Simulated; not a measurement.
# How CaO expands on heating

Lime (CaO) in the cubic space group Fm3̄m; a = 4.708 Å. Computed with LDA phonons from the program in the quasi-harmonic approximation.

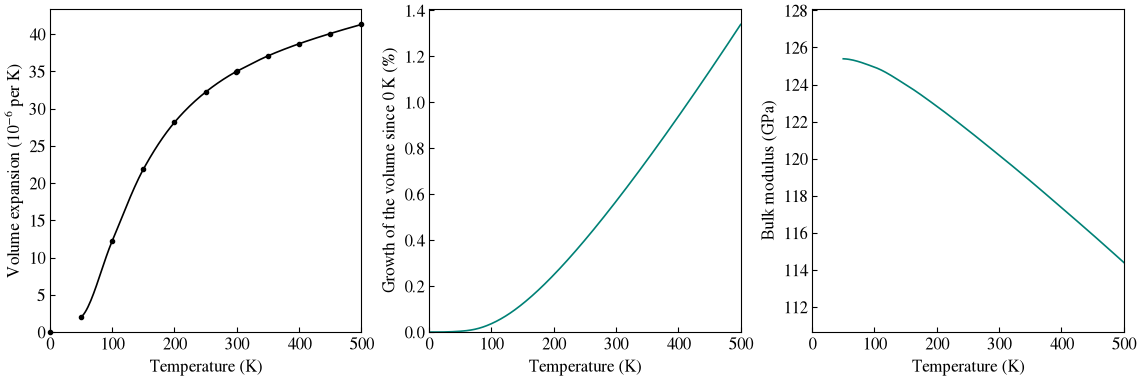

At 300 K the volume grows by 35.0 × 10⁻⁶ per kelvin, which is 11.7 × 10⁻⁶ for a length. From 0 to 500 K the volume grows by 1.34 % in all. The bulk modulus falls from 125 GPa near 0 K to 114 GPa at 500 K. The quasi-harmonic approximation behind this lets the phonons depend on the volume and on nothing else, which fails near melting.

The run (DFPT phonons and thermal expansion, LDA, CaO, 2 atoms, k-mesh 8×8×8, cutoff 487.2 eV, q-mesh 4×4×4) took 4 min on 4 threads of Arm Neoverse V1, shared host.
